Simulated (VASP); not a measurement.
# Atomic motion in the optical modes of GaS

GaS (space group P6₃/mmc, No. 194). The arrows show how the atoms move in two of the vibrations at the zone centre; half a period later all arrows turn round. Modes computed with LDA in VASP (9 × 9 × 2 k-points), at the computed lattice constants.

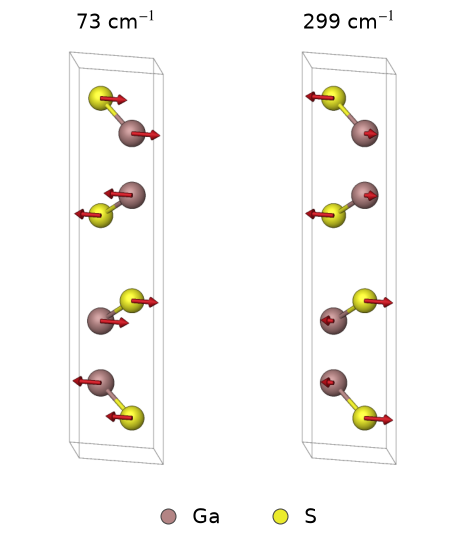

- The mode at 73 cm⁻¹ is twofold, so the motion can also point elsewhere; in it Ga has 71 % of the kinetic energy.
- The mode at 299 cm⁻¹ is twofold, so the motion can also point elsewhere; in it S has 69 % of the kinetic energy.

The run (VASP, finite displacements, LDA, GaS, 8 atoms, k-mesh 9×9×2, cutoff 450 eV) took 6.4 min on 8 MPI ranks of Intel Xeon Platinum 8259CL at 2.50GHz (Skylake/Cascade Lake), shared host.
